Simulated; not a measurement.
# How far exchange reaches in Li₂CoCl₄

Li₂CoCl₄, orthorhombic, space group Cmmm (No. 65), a = 7.238 Å, b = 9.831 Å and c = 3.589 Å. The couplings belong to the antiferromagnetic state, computed with PBEsol+U (a plane-wave cutoff of 420 eV and 3 × 6 × 8 k-points for the magnetic cell of 14 atoms), with U = 3.5 eV on Co d; the moments are 2.54 μB on Co, counted near the atoms alone. They come from small turns of the moments, whose directions were held while everything else could respond. Energies follow E = −Σ J(ij) e(i)·e(j) over all i ≠ j (each pair enters twice) with unit vectors e; J > 0 favours parallel moments.

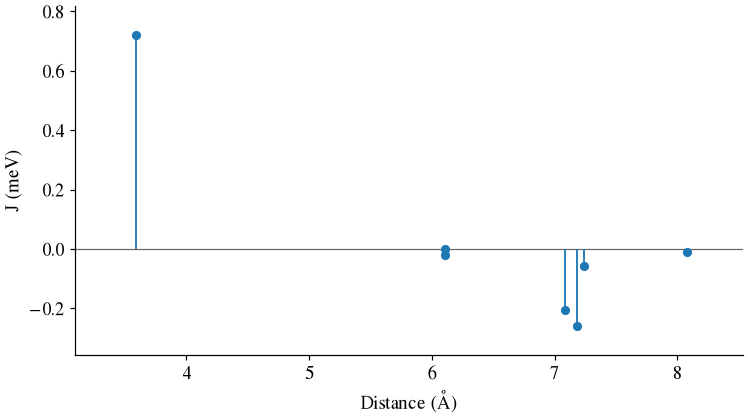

The strongest coupling, 0.72 meV, joins Co–Co pairs 3.59 Å apart (2 neighbours) and favours parallel moments. The next strongest, −0.26 meV at 7.18 Å, favours antiparallel moments. No pair farther apart than 7.18 Å has more than a tenth of the largest coupling. Not all pairs are satisfied: 18 % of the summed |J| works against the order that the crystal takes in this run. As a check, the couplings were set against total energies of other collinear orders: the costliest of the three lies 5.63 meV a magnetic atom above this state in self-consistent runs, and 5.97 meV by the couplings. The measured Néel temperature is about 6.8 K (arXiv:2307.06899), though the pattern of that order isn't compared here. The cell is a computed one from the Materials Project, not a measured one.

Measured cost of the runs behind these results (PBEsol+U, spin-polarised, Li2CoCl4, cutoff 420 eV), all on 4 threads of Arm Neoverse V1, shared host:

| run | atoms | k-mesh | wall time |
| --- | --- | --- | --- |
| SCF | 7 | 6×6×8 | 2.6 min |
| SCF | 14 | 5×5×10 | 52 s |
| SCF | 14 | 6×3×8 | 28 s |
| SCF, exchange couplings and bands, from a saved state | 14 | 3×6×8 | 21 min |

Each time is that of one step. Some steps read the files of earlier runs, which need not all be listed here.
